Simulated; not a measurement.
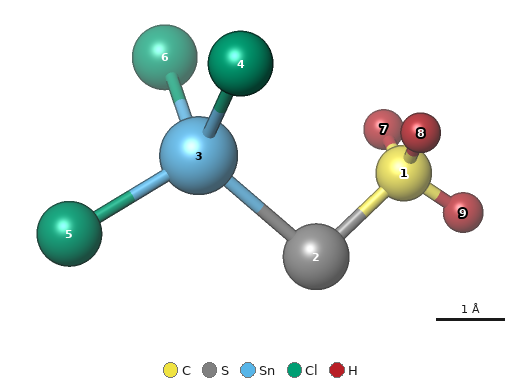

Figure 1. The structure as given in the input (ball-and-stick view, seen at an oblique angle; atoms are numbered from 1 in the order of the input). Sticks mark near contacts.

## Run report: CH₃Cl₃SSn, molecular dynamics (part 1 of 2)

- system: CH₃Cl₃SSn, SMILES C[S][Sn]([Cl])([Cl])[Cl]
- method: RKS BLYP-d4/def2-SVP

The geometry comes from this level: PBE0-D4/def2-TZVP. Figures and captions count atoms from 1; the log counts them from 0 in places.

### Log
```
Functional definition: BLYP
  name "BLYP"
  cite "Becke, Phys. Rev. A 38, 3098 (1988) doi:10.1103/PhysRevA.38.3098"
  cite "Lee, Yang & Parr, Phys. Rev. B 37, 785 (1988) doi:10.1103/PhysRevB.37.785"
  parameter beta = 0.0042
  parameter a = 0.04918
  parameter b = 0.132
  parameter c = 0.2533
  parameter d = 0.349
  exchange = b88_x(beta = beta)
  correlation = lyp_c(a = a, b = b, c = c, d = d)
1413 factors; their error is unknown
mean field evaluation 1: about -55299.3804 eV, gradient 5.2e1 eV
mean field evaluation 2: about -55286.4597 eV, gradient 8.2e1 eV
mean field evaluation 4: about -55306.0333 eV, gradient 4.6e0 eV
mean field evaluation 8: about -55306.1011 eV, gradient 2.4e-1 eV
mean field evaluation 16: about -55306.0326 eV, gradient 1.1e-3 eV
mean field -55306.03261022 eV, -2032.4592106501 hartree, gradient 5.1e-5 eV, S^2 0.000000; 0 other end points of the search recorded, 0 dependent functions left out
the calculation of the forces begins
reference -55306.03298418 eV, -2032.4592243931 hartree; 49, 49 occupied and 78, 78 virtual orbitals, 1413 factors
md step     0: t =     0.00 fs  T =  1500.0 K  F+E_penalty+E_count = -55306.79905330 eV  E_kin = 1.357230 eV  conserved = -55305.44182332 eV  (29 SCF iters)
these checks for a lower state are left out or cut short: starts, cluster_reference, orbital_swaps, neighbouring_geometries, increment
1413 factors; their error is unknown
mean field -55305.92459204 eV, -2032.4552410555 hartree, gradient 1.3e-5 eV, S^2 0.000000; 0 other end points of the search recorded, 0 dependent functions left out
the calculation of the forces begins
reference -55305.92496625 eV, -2032.4552548073 hartree; 49, 49 occupied and 78, 78 virtual orbitals, 1413 factors
md step     1: t =     1.00 fs  T =  1395.5 K  F+E_penalty+E_count = -55306.68982625 eV  E_kin = 1.262637 eV  conserved = -55305.42719103 eV  (28 SCF iters, 5 dispersion substeps)
[... from here on the SCF iterations and repeated set-up lines of each step are left out, up to the last step ...]
md step     2: t =     2.00 fs  T =  1164.9 K  F+E_penalty+E_count = -55306.46665547 eV  E_kin = 1.054060 eV  conserved = -55305.41261718 eV  (30 SCF iters, 5 dispersion substeps)
md step     3: t =     3.00 fs  T =  1018.4 K  F+E_penalty+E_count = -55306.33491094 eV  E_kin = 0.921481 eV  conserved = -55305.41351149 eV  (30 SCF iters, 5 dispersion substeps)
md step     4: t =     4.00 fs  T =   975.6 K  F+E_penalty+E_count = -55306.29905032 eV  E_kin = 0.882748 eV  conserved = -55305.41649478 eV  (31 SCF iters, 5 dispersion substeps)
md step     5: t =     5.00 fs  T =   991.9 K  F+E_penalty+E_count = -55306.31361568 eV  E_kin = 0.897487 eV  conserved = -55305.41649281 eV  (30 SCF iters, 5 dispersion substeps)
md step     6: t =     6.00 fs  T =  1045.6 K  F+E_penalty+E_count = -55306.36587127 eV  E_kin = 0.946047 eV  conserved = -55305.42042789 eV  (29 SCF iters, 5 dispersion substeps)
md step     7: t =     7.00 fs  T =  1073.7 K  F+E_penalty+E_count = -55306.39813838 eV  E_kin = 0.971511 eV  conserved = -55305.42753922 eV  (29 SCF iters, 5 dispersion substeps)
md step     8: t =     8.00 fs  T =  1020.7 K  F+E_penalty+E_count = -55306.34139252 eV  E_kin = 0.923513 eV  conserved = -55305.41915043 eV  (29 SCF iters, 5 dispersion substeps)
md step     9: t =     9.00 fs  T =  1045.9 K  F+E_penalty+E_count = -55306.34903641 eV  E_kin = 0.946330 eV  conserved = -55305.40439089 eV  (29 SCF iters, 5 dispersion substeps)
md step    10: t =    10.00 fs  T =  1284.0 K  F+E_penalty+E_count = -55306.58934039 eV  E_kin = 1.161797 eV  conserved = -55305.42975613 eV  (29 SCF iters, 5 dispersion substeps)
md step    11: t =    11.00 fs  T =  1443.1 K  F+E_penalty+E_count = -55306.74237102 eV  E_kin = 1.305737 eV  conserved = -55305.43950136 eV  (30 SCF iters, 5 dispersion substeps)
md step    12: t =    12.00 fs  T =  1362.8 K  F+E_penalty+E_count = -55306.65010374 eV  E_kin = 1.233079 eV  conserved = -55305.42058141 eV  (29 SCF iters, 5 dispersion substeps)
md step    13: t =    13.00 fs  T =  1239.7 K  F+E_penalty+E_count = -55306.53425588 eV  E_kin = 1.121662 eV  conserved = -55305.41681190 eV  (30 SCF iters, 5 dispersion substeps)
md step    14: t =    14.00 fs  T =  1152.6 K  F+E_penalty+E_count = -55306.46033393 eV  E_kin = 1.042923 eV  conserved = -55305.42227439 eV  (30 SCF iters, 5 dispersion substeps)
md step    15: t =    15.00 fs  T =  1045.7 K  F+E_penalty+E_count = -55306.35982891 eV  E_kin = 0.946164 eV  conserved = -55305.41916886 eV  (30 SCF iters, 5 dispersion substeps)
md step    16: t =    16.00 fs  T =   944.9 K  F+E_penalty+E_count = -55306.26341269 eV  E_kin = 0.854932 eV  conserved = -55305.41462050 eV  (30 SCF iters, 5 dispersion substeps)
md step    17: t =    17.00 fs  T =   907.2 K  F+E_penalty+E_count = -55306.23025382 eV  E_kin = 0.820872 eV  conserved = -55305.41617514 eV  (29 SCF iters, 5 dispersion substeps)
md step    18: t =    18.00 fs  T =   906.0 K  F+E_penalty+E_count = -55306.23663332 eV  E_kin = 0.819810 eV  conserved = -55305.42432161 eV  (29 SCF iters, 5 dispersion substeps)
md step    19: t =    19.00 fs  T =   842.2 K  F+E_penalty+E_count = -55306.18026689 eV  E_kin = 0.762051 eV  conserved = -55305.42645877 eV  (30 SCF iters, 5 dispersion substeps)
md step    20: t =    20.00 fs  T =   746.4 K  F+E_penalty+E_count = -55306.07513545 eV  E_kin = 0.675319 eV  conserved = -55305.40880044 eV  (30 SCF iters, 5 dispersion substeps)
md step    21: t =    21.00 fs  T =   834.9 K  F+E_penalty+E_count = -55306.16020735 eV  E_kin = 0.755443 eV  conserved = -55305.41455880 eV  (30 SCF iters, 5 dispersion substeps)
md step    22: t =    22.00 fs  T =  1027.3 K  F+E_penalty+E_count = -55306.35640457 eV  E_kin = 0.929548 eV  conserved = -55305.43768115 eV  (30 SCF iters, 5 dispersion substeps)
md step    23: t =    23.00 fs  T =  1045.9 K  F+E_penalty+E_count = -55306.36203417 eV  E_kin = 0.946373 eV  conserved = -55305.42769571 eV  (30 SCF iters, 5 dispersion substeps)
md step    24: t =    24.00 fs  T =   960.1 K  F+E_penalty+E_count = -55306.27177479 eV  E_kin = 0.868678 eV  conserved = -55305.41636062 eV  (30 SCF iters, 5 dispersion substeps)
md step    25: t =    25.00 fs  T =   907.7 K  F+E_penalty+E_count = -55306.22897654 eV  E_kin = 0.821310 eV  conserved = -55305.42213831 eV  (30 SCF iters, 5 dispersion substeps)
md step    26: t =    26.00 fs  T =   841.4 K  F+E_penalty+E_count = -55306.16780464 eV  E_kin = 0.761348 eV  conserved = -55305.42212453 eV  (31 SCF iters, 5 dispersion substeps)
md step    27: t =    27.00 fs  T =   748.8 K  F+E_penalty+E_count = -55306.07694411 eV  E_kin = 0.677553 eV  conserved = -55305.41621206 eV  (31 SCF iters, 5 dispersion substeps)
md step    28: t =    28.00 fs  T =   701.5 K  F+E_penalty+E_count = -55306.03153811 eV  E_kin = 0.634767 eV  conserved = -55305.41471273 eV  (31 SCF iters, 5 dispersion substeps)
md step    29: t =    29.00 fs  T =   717.5 K  F+E_penalty+E_count = -55306.05145995 eV  E_kin = 0.649193 eV  conserved = -55305.42137681 eV  (30 SCF iters, 5 dispersion substeps)
md step    30: t =    30.00 fs  T =   707.6 K  F+E_penalty+E_count = -55306.04849421 eV  E_kin = 0.640258 eV  conserved = -55305.42858928 eV  (31 SCF iters, 5 dispersion substeps)
md step    31: t =    31.00 fs  T =   622.5 K  F+E_penalty+E_count = -55305.95872853 eV  E_kin = 0.563269 eV  conserved = -55305.41704050 eV  (30 SCF iters, 5 dispersion substeps)
md step    32: t =    32.00 fs  T =   625.8 K  F+E_penalty+E_count = -55305.95772368 eV  E_kin = 0.566252 eV  conserved = -55305.41427417 eV  (32 SCF iters, 5 dispersion substeps)
md step    33: t =    33.00 fs  T =   720.2 K  F+E_penalty+E_count = -55306.06671420 eV  E_kin = 0.651673 eV  conserved = -55305.43923712 eV  (30 SCF iters, 5 dispersion substeps)
md step    34: t =    34.00 fs  T =   673.4 K  F+E_penalty+E_count = -55306.00580807 eV  E_kin = 0.609338 eV  conserved = -55305.42217795 eV  (31 SCF iters, 5 dispersion substeps)
md step    35: t =    35.00 fs  T =   643.3 K  F+E_penalty+E_count = -55305.96685243 eV  E_kin = 0.582053 eV  conserved = -55305.41200709 eV  (31 SCF iters, 5 dispersion substeps)
md step    36: t =    36.00 fs  T =   738.4 K  F+E_penalty+E_count = -55306.06944888 eV  E_kin = 0.668136 eV  conserved = -55305.43017066 eV  (31 SCF iters, 5 dispersion substeps)
md step    37: t =    37.00 fs  T =   748.2 K  F+E_penalty+E_count = -55306.07360880 eV  E_kin = 0.676955 eV  conserved = -55305.42736118 eV  (32 SCF iters, 5 dispersion substeps)
md step    38: t =    38.00 fs  T =   650.4 K  F+E_penalty+E_count = -55305.97287764 eV  E_kin = 0.588517 eV  conserved = -55305.41687744 eV  (31 SCF iters, 5 dispersion substeps)
md step    39: t =    39.00 fs  T =   578.8 K  F+E_penalty+E_count = -55305.90254258 eV  E_kin = 0.523713 eV  conserved = -55305.41300612 eV  (49 SCF iters, 5 dispersion substeps)
md step    40: t =    40.00 fs  T =   594.7 K  F+E_penalty+E_count = -55305.91939686 eV  E_kin = 0.538111 eV  conserved = -55305.41711729 eV  (31 SCF iters, 5 dispersion substeps)
md step    41: t =    41.00 fs  T =   641.2 K  F+E_penalty+E_count = -55305.96659467 eV  E_kin = 0.580161 eV  conserved = -55305.42408285 eV  (32 SCF iters, 5 dispersion substeps)
md step    42: t =    42.00 fs  T =   639.2 K  F+E_penalty+E_count = -55305.96017762 eV  E_kin = 0.578317 eV  conserved = -55305.42146666 eV  (32 SCF iters, 5 dispersion substeps)
md step    43: t =    43.00 fs  T =   637.1 K  F+E_penalty+E_count = -55305.95050689 eV  E_kin = 0.576443 eV  conserved = -55305.41569416 eV  (31 SCF iters, 5 dispersion substeps)
md step    44: t =    44.00 fs  T =   680.2 K  F+E_penalty+E_count = -55306.00262302 eV  E_kin = 0.615498 eV  conserved = -55305.43092129 eV  (31 SCF iters, 5 dispersion substeps)
md step    45: t =    45.00 fs  T =   617.7 K  F+E_penalty+E_count = -55305.94289587 eV  E_kin = 0.558925 eV  conserved = -55305.42997357 eV  (31 SCF iters, 5 dispersion substeps)
md step    46: t =    46.00 fs  T =   493.0 K  F+E_penalty+E_count = -55305.80581620 eV  E_kin = 0.446082 eV  conserved = -55305.40769036 eV  (31 SCF iters, 5 dispersion substeps)
md step    47: t =    47.00 fs  T =   543.5 K  F+E_penalty+E_count = -55305.85989512 eV  E_kin = 0.491730 eV  conserved = -55305.41801621 eV  (31 SCF iters, 5 dispersion substeps)
md step    48: t =    48.00 fs  T =   665.5 K  F+E_penalty+E_count = -55305.97924682 eV  E_kin = 0.602147 eV  conserved = -55305.42924021 eV  (31 SCF iters, 5 dispersion substeps)
md step    49: t =    49.00 fs  T =   679.1 K  F+E_penalty+E_count = -55305.98150598 eV  E_kin = 0.614428 eV  conserved = -55305.42184256 eV  (30 SCF iters, 5 dispersion substeps)
these checks for a lower state are left out or cut short: starts, cluster_reference, orbital_swaps, neighbouring_geometries, increment
1413 factors; their error is unknown
mean field evaluation 416: about -55305.2331 eV, gradient 2.5e-5 eV
mean field -55305.23308480 eV, -2032.4298286331 hartree, gradient 2.5e-5 eV, S^2 0.000000; 0 other end points of the search recorded, 0 dependent functions left out
the calculation of the forces begins
reference -55305.23346471 eV, -2032.4298425943 hartree; 49, 49 occupied and 78, 78 virtual orbitals, 1413 factors
1413 factors; their error is unknown
mean field -55305.23308480 eV, -2032.4298286331 hartree, gradient 2.5e-5 eV, S^2 0.000000; 1 other end points of the search recorded, 0 dependent functions left out
the calculation of the forces begins
reference -55305.23346471 eV, -2032.4298425943 hartree; 49, 49 occupied and 78, 78 virtual orbitals, 1413 factors
md step    50: t =    50.00 fs  T =   641.8 K  F+E_penalty+E_count = -55305.93742528 eV  E_kin = 0.580693 eV  conserved = -55305.41415035 eV  (31 SCF iters, 5 dispersion substeps)
```

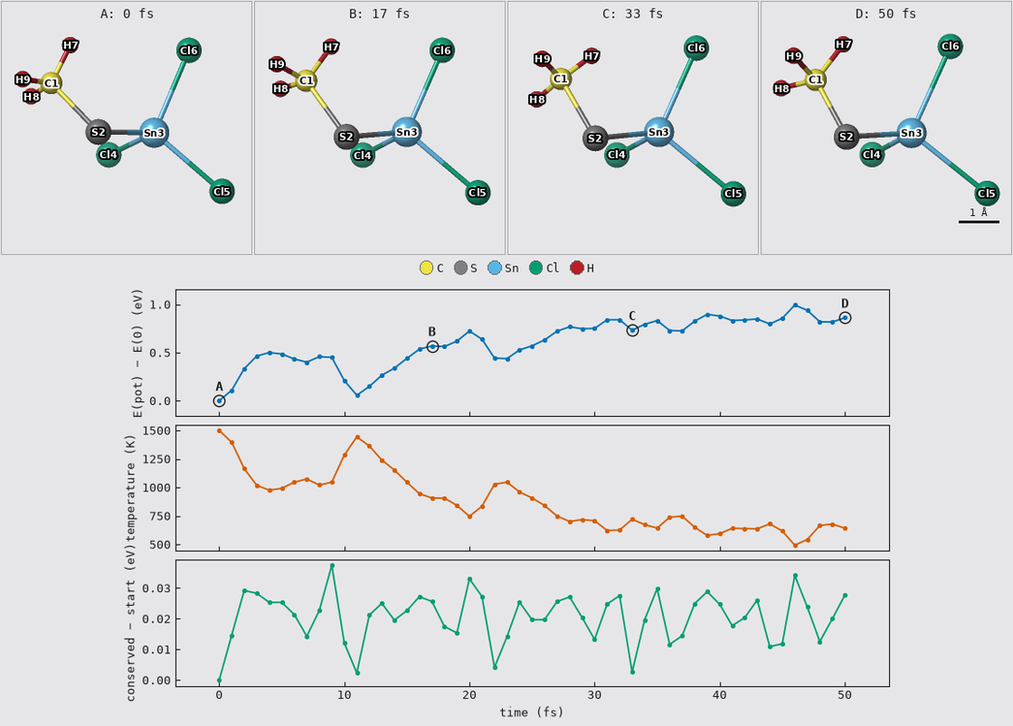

Figure 2. Frames of the molecular dynamics (ball-and-stick, seen at a tilt) above the curves, on which the letters mark them. The trajectory kept here has 51 frames over 50 fs. The temperature starts at 1500 K, ranges from 493 to 1500 K and averages 671 K over the second half. The potential energy ends 0.862 eV above its first value. The conserved quantity stays within 0.037 eV. After an unweighted best fit of the last frame on the first, the root-mean-square displacement is 0.29 Å, and S2 has moved furthest (0.48 Å).

Run time: the run behind this (9 atoms in its input) took 89 s on 4 threads of Arm Neoverse V2. The command was `dft run in.yaml --threads 4 --pin off --events-out ev --progress --plain --max-ram 11315MiB`. The host was shared with other jobs. The program was a development build.
